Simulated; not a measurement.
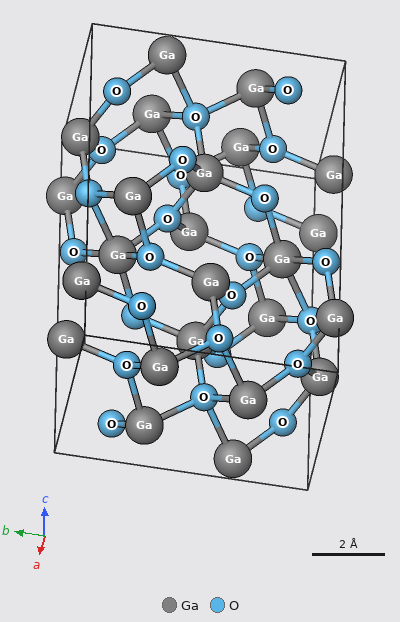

The structure as given in the input (ball-and-stick view of the cell of the calculation, seen at an oblique angle). An atom can appear more than once, as a periodic image.

**Single-point calculation of Ga₂O₃ (part 1 of 2)**

System: Ga₂O₃ (C2/m, 40 atoms in the cell).
Method: DFT PBE, scalar-relativistic, plane waves, PAW, no spin polarisation.

The structure derives from an entry of the Crystallography Open Database.

Input file
```yaml
crystal:
  lattice:
    - [0.0, -6.0742, -1.0e-06]
    - [4.721011, 1.51855, 5.630009]
    - [-7.492989, 1.51855, 5.630009]
  atoms:
    - { symbol: Ga, position: [0.19865, 0.4878, 0.3068] }
    - { symbol: Ga, position: [0.44865, 0.9878, 0.8068] }
    - { symbol: Ga, position: [0.69865, 0.4878, 0.3068] }
    - { symbol: Ga, position: [0.94865, 0.9878, 0.8068] }
    - { symbol: Ga, position: [0.05135, 0.0122, 0.1932] }
    - { symbol: Ga, position: [0.30135, 0.5122, 0.6932] }
    - { symbol: Ga, position: [0.55135, 0.0122, 0.1932] }
    - { symbol: Ga, position: [0.80135, 0.5122, 0.6932] }
    - { symbol: Ga, position: [0.078505, 0.81567, 0.49835] }
    - { symbol: Ga, position: [0.328505, 0.31567, 0.99835] }
    - { symbol: Ga, position: [0.578505, 0.81567, 0.49835] }
    - { symbol: Ga, position: [0.828505, 0.31567, 0.99835] }
    - { symbol: Ga, position: [0.171495, 0.68433, 0.00165] }
    - { symbol: Ga, position: [0.421495, 0.18433, 0.50165] }
    - { symbol: Ga, position: [0.671495, 0.68433, 0.00165] }
    - { symbol: Ga, position: [0.921495, 0.18433, 0.50165] }
    - { symbol: O, position: [0.02745, 0.2194, 0.8904] }
    - { symbol: O, position: [0.52745, 0.2194, 0.8904] }
    - { symbol: O, position: [0.27745, 0.7194, 0.3904] }
    - { symbol: O, position: [0.77745, 0.7194, 0.3904] }
    - { symbol: O, position: [0.22255, 0.2806, 0.6096] }
    - { symbol: O, position: [0.72255, 0.2806, 0.6096] }
    - { symbol: O, position: [0.47255, 0.7806, 0.1096] }
    - { symbol: O, position: [0.97255, 0.7806, 0.1096] }
    - { symbol: O, position: [0.1408, 0.4549, 0.1083] }
    - { symbol: O, position: [0.3908, 0.9549, 0.6083] }
    - { symbol: O, position: [0.6408, 0.4549, 0.1083] }
    - { symbol: O, position: [0.8908, 0.9549, 0.6083] }
    - { symbol: O, position: [0.1092, 0.0451, 0.3917] }
    - { symbol: O, position: [0.3592, 0.5451, 0.8917] }
    - { symbol: O, position: [0.6092, 0.0451, 0.3917] }
    - { symbol: O, position: [0.8592, 0.5451, 0.8917] }
    - { symbol: O, position: [0.06415, 0.6242, 0.6324] }
    - { symbol: O, position: [0.56415, 0.6242, 0.6324] }
    - { symbol: O, position: [0.31415, 0.1242, 0.1324] }
    - { symbol: O, position: [0.81415, 0.1242, 0.1324] }
    - { symbol: O, position: [0.18585, 0.8758, 0.8676] }
    - { symbol: O, position: [0.68585, 0.8758, 0.8676] }
    - { symbol: O, position: [0.43585, 0.3758, 0.3676] }
    - { symbol: O, position: [0.93585, 0.3758, 0.3676] }
basis:
  ecutwfc: 420
  fft_grid_basis: typed
kpoints:
  mp_grid: { grid: [2, 2, 1] }
hamiltonian:
  xc: pbe
  pseudopotentials: { kind: paw }
scf:
  occupations: { method: gaussian, width: 0.05 }
output:
  forces: true
  stress: false
  eigenvalues: true
  bader: false
  write_density: true
  volumetric_format: npy
```

Hardware: 4 threads of AMD EPYC (Zen 3), 32 GiB of memory available, shared host.

Command:
```bash
dft run input.yaml --threads 4 --pin off --max-ram 10240MiB --backend cpu --events-out ev --progress --plain --runs-dir out
```

Log
```
Engine: dft, x86_64-unknown-linux-gnu
Pseudopotentials: kind: paw
Pseudopotential: Ga, paw, valence charge 13, recommended cutoff 420 eV (normal), Ga.paw
Pseudopotential: O, paw, valence charge 6, recommended cutoff 420 eV (normal), O.paw
Functional definition: PBE
  parameter kappa = 0.804
  parameter beta = 0.06672455060314922
  exchange = pbe_x(kappa = kappa, mu = beta*pi^2/3)
  correlation = pbe_c(beta = beta)
Crystal: 40 atoms, lattice volume = 417.692 Å³
Basis set: ecut = 420 eV, 8183 PW (Γ), exchange–correlation on 90×108×128 points (8 copies of the dense FFT grid, shifted against one another)
Bands: 216, of which v1, the nominal top of the filled ones, is band 176 counted from 1 (175 counted from 0)
Symmetry: 8 space group operations
Space group: C2/m (ITA 12), of the structure as read, at distance tolerance 7.5e-5 Å
k-points: 4
Non-local potential: Ga, projectors of the file, l = 0: 2, l = 1: 2, l = 2: 3, l = 3: 1
Non-local potential: O, projectors of the file, l = 0: 2, l = 1: 2, l = 2: 1
PAW form: soft (Blöchl's): semilocal exchange-correlation on the pseudo side does not see the compensation charge
PAW one-centre angular grid: Ga, 590 points (default); XC on 64 Gauss nodes
PAW one-centre angular grid: O, 110 points (default); XC on 64 Gauss nodes
Initial density: superposition of atomic densities (neutral atoms: chi_scale 0, normalization atom), corrected by the library's trained network
Initial wavefunctions: pseudopotential atomic-orbital guess
Functional: x = pbe(κ = 0.804, μ = 0.2195149727645171), c = pbe(β = 0.06672455060314922)
SCF iter   1: F=—  HF=-74159.717978 eV  |F-HF|=—  |Δ(HF+E_count)|=         —  Δρ=1.21e-3  dr2=2.34e-3  ethr=1.77e-3  ⟨swp⟩=5.8  Hψ=3144  notcnv=0  defer=16
preconditioner: auto → Resta (q_TF=auto, 2.652 Å⁻¹)  ε∞=4.7  [insulator: Δε(μ)=2.443 eV  Ē_g=17.830 eV  σ=0.050 eV  W_gap=1.00  n_scr=128 (ndim 8)  ℏωp=34.1 eV  f_vac=0.014  D(μ)=0.00/eV (n_scr^D=0)  ε∞_Penn≈4.7]
SCF iter   2: F=—  HF=-74159.722069 eV  |F-HF|=—  |Δ(HF+E_count)|=   4.09e-3  Δρ=6.19e-4  dr2=5.96e-4  ethr=6.64e-7  ⟨swp⟩=3.0  Hψ=1797  notcnv=0  defer=53
SCF iter   3: F=—  HF=-74159.723729 eV  |F-HF|=—  |Δ(HF+E_count)|=   1.66e-3  Δρ=2.34e-4  dr2=1.43e-4  ethr=1.69e-7  ⟨swp⟩=2.0  Hψ=1232  notcnv=0  defer=22
automatic band count: iteration 3 solves 204 bands in place of 216: the levels show a gap, and the empty bands left out lie too high to hold charge; the band table lists the bands solved (type scf.n_extra_bands for more)
SCF iter   4: F=—  HF=-74159.723857 eV  |F-HF|=—  |Δ(HF+E_count)|=   1.28e-4  Δρ=6.39e-5  dr2=1.69e-5  ethr=4.06e-8  ⟨swp⟩=2.0  Hψ=1435  notcnv=0  defer=22
SCF iter   5: F=—  HF=-74159.723566 eV  |F-HF|=—  |Δ(HF+E_count)|=   2.92e-4  Δρ=2.93e-5  dr2=3.71e-6  ethr=4.81e-9  ⟨swp⟩=2.0  Hψ=1407  notcnv=0  defer=22
SCF iter   6: F=—  HF=-74159.723568 eV  |F-HF|=—  |Δ(HF+E_count)|=   2.74e-6  Δρ=8.31e-6  dr2=3.31e-7  ethr=1.05e-9  ⟨swp⟩=2.0  Hψ=1339  notcnv=0  defer=22
SCF iter   7: F=-74159.723568 eV  HF=-74159.723568 eV  |F-HF|=4.21e-9  |Δ(HF+E_count)|=   1.85e-7  Δρ=2.97e-6  dr2=3.35e-8  ethr=2.84e-11  ⟨swp⟩=8.8  Hψ=3325  notcnv=0
SCF 1 converged in 7 iterations: F = -74159.723568 eV  dr2 = 3.35e-8
  greatest PAW one-centre occupation: 0.998 electrons in one spin orbital (limit 2), on the Ga atom at site 15 (counted from 0), in its partial waves of l = 2
SCF converged after 7 iterations
Free energy (F): -74159.723568 eV
Harris-Foulkes:  -74159.723568 eV  (|F-HF|=4.21e-9)
Internal energy: -74159.723568 eV  (E = F + TS)
E sigma→0 (E₀):  -74159.723568 eV
Fermi energy:    9.442352 eV
--- Per-component energies (eV) ---
  E_band       = -355.631856
  E_kinetic    = 6091.944314
  E_local      = -36356.103753  (includes V_loc(G=0)·N_el)
  E_nonlocal   = 8087.527066
  E_hartree    = 16340.761542
  E_xc         = -2853.405529
  E_vxc        = -3165.623146  (∫ρ·V_xc dr)
  E_paw        = -35771.410284  (= ΣΔE_a)
  E_vpaw       = -7694.964606  (= ΣTr[D̂ρ^β])
  E_aug_tail   = 0.057397  (compensation charges beyond the density's cutoff)
  E_ewald      = -29699.094323
  E_smearing   = -0.000000  (= −TS)
  E_closure    = 0.000000  (closes the sum)
  Σ components = -74159.723568   (vs F -74159.723568, Δ=0.00e0)
--- Forces (eV/Å), atoms counted from 1 ---
  atom   1  Ga     0.10252929     0.00080564     0.06159621
  atom   2  Ga     0.10252929     0.00080564     0.06159621
  atom   3  Ga     0.10252929     0.00080564     0.06159621
  atom   4  Ga     0.10252929     0.00080564     0.06159621
  atom   5  Ga    -0.10252929    -0.00080564    -0.06159621
  atom   6  Ga    -0.10252929    -0.00080564    -0.06159621
  atom   7  Ga    -0.10252929    -0.00080564    -0.06159621
  atom   8  Ga    -0.10252929    -0.00080564    -0.06159621
  atom   9  Ga    -0.02543394     0.00190489     0.06279471
  atom  10  Ga    -0.02543394     0.00190489     0.06279471
  atom  11  Ga    -0.02543394     0.00190489     0.06279471
  atom  12  Ga    -0.02543394     0.00190489     0.06279471
  atom  13  Ga     0.02543394    -0.00190489    -0.06279471
  atom  14  Ga     0.02543394    -0.00190489    -0.06279471
  atom  15  Ga     0.02543394    -0.00190489    -0.06279471
  atom  16  Ga     0.02543394    -0.00190489    -0.06279471
  atom  17  O      0.19761069    -0.00892655    -0.07611217
  atom  18  O      0.19761069    -0.00892655    -0.07611217
  atom  19  O      0.19761069    -0.00892655    -0.07611217
  atom  20  O      0.19761069    -0.00892655    -0.07611217
  atom  21  O     -0.19761069     0.00892655     0.07611217
  atom  22  O     -0.19761069     0.00892655     0.07611217
  atom  23  O     -0.19761069     0.00892655     0.07611217
  atom  24  O     -0.19761069     0.00892655     0.07611217
  atom  25  O     -0.01852917     0.00155137    -0.05407793
  atom  26  O     -0.01852917     0.00155137    -0.05407793
  atom  27  O     -0.01852917     0.00155137    -0.05407793
  atom  28  O     -0.01852917     0.00155137    -0.05407793
  atom  29  O      0.01852917    -0.00155137     0.05407793
  atom  30  O      0.01852917    -0.00155137     0.05407793
  atom  31  O      0.01852917    -0.00155137     0.05407793
  atom  32  O      0.01852917    -0.00155137     0.05407793
  atom  33  O      0.16431149     0.00492182     0.05285491
  atom  34  O      0.16431149     0.00492182     0.05285491
  atom  35  O      0.16431149     0.00492182     0.05285491
  atom  36  O      0.16431149     0.00492182     0.05285491
  atom  37  O     -0.16431149    -0.00492182    -0.05285491
  atom  38  O     -0.16431149    -0.00492182    -0.05285491
  atom  39  O     -0.16431149    -0.00492182    -0.05285491
  atom  40  O     -0.16431149    -0.00492182    -0.05285491
  max |Σ_I F_I| component: 1.04e-16 eV/Å
--- Band table (eV) ---
  k-point 0: bands = ["-10.7095", "-10.2951", "-9.8921", "-9.7119", "-9.5521", "-9.5324", "-9.5324", "-9.5203", "-9.3994", "-9.3747", "-9.3747", "-9.3688", "-9.2945", "-9.2945", "-9.2095", "-9.2095", "-9.0681", "-8.9485", "-8.9485", "-8.9324", "-8.9324", "-8.9247", "-8.9135", "-8.8092", "-4.7135", "-4.6933", "-4.6917", "-4.6900", "-4.6838", "-4.6782", "-4.6643", "-4.6243", "-4.6151", "-4.6147", "-4.5716", "-4.5716", "-4.5433", "-4.5433", "-4.5299", "-4.5299",
      "-4.5138", "-4.5138", "-4.5085", "-4.5085", "-4.4995", "-4.4919", "-4.4846", "-4.4845", "-4.4748", "-4.4638", "-4.4638", "-4.4461", "-4.4271", "-4.4271", "-4.4236", "-4.4190", "-4.4168", "-4.3978", "-4.3978", "-4.3801", "-4.3801", "-4.3441", "-4.3441", "-4.3314", "-4.3278", "-4.2877", "-4.2837", "-4.2767", "-4.2765", "-4.2737", "-4.2643", "-4.2643", "-4.2453", "-4.2357", "-4.2095", "-4.2094", "-4.2070", "-4.2070", "-4.2034", "-4.1971",
      "-4.1971", "-4.1954", "-4.1954", "-4.1944", "-4.1610", "-4.1610", "-4.1526", "-4.1478", "-4.1478", "-4.1473", "-4.1158", "-4.0616", "-3.9082", "-3.8639", "-3.8496", "-3.8496", "-3.7369", "-3.7369", "-3.6007", "-3.4865", "-3.4865", "-3.4720", "-3.4720", "-3.4191", "1.2233", "1.6080", "1.6080", "1.8413", "1.8413", "2.0592", "2.0592", "2.3085", "2.5383", "2.6247", "2.6247", "2.8183", "3.0205", "3.4565", "3.4565", "3.4824",
      "3.5729", "3.8406", "3.8406", "4.0618", "4.3164", "4.3164", "4.6098", "4.7020", "4.7280", "4.7280", "5.0493", "5.0493", "5.0594", "5.3030", "5.5226", "5.5226", "5.5449", "5.5677", "5.6591", "5.8134", "6.0252", "6.0653", "6.1322", "6.1322", "6.2625", "6.3410", "6.3481", "6.3481", "6.4089", "6.6016", "6.6431", "6.7102", "6.7102", "6.7708", "6.7708", "6.9930", "7.2713", "7.2835", "7.2835", "7.3571",
      "7.4356", "7.4356", "7.5322", "7.5565", "7.5589", "7.5589", "7.5736", "7.6033", "7.6307", "7.6404", "7.7565", "7.8672", "7.8672", "7.9477", "8.2115", "8.2233", "10.6614", "13.4520", "13.5830", "13.9701", "14.3918", "14.3918", "14.5193", "14.8131", "15.0012", "15.0318", "15.2606", "15.4578", "15.4578", "15.5887", "15.5887", "15.8939", "15.9451", "15.9451", "16.0517", "16.1578", "16.1578", "17.0059", "17.2967", "17.2967",
      "17.6578", "17.7386", "17.9744", "17.9744"]
```

The run behind this (40 atoms in its input) took 5.1 s of wall time on 4 threads of AMD EPYC 7R43 (Zen 3). The machine was shared, and the program was a development build.
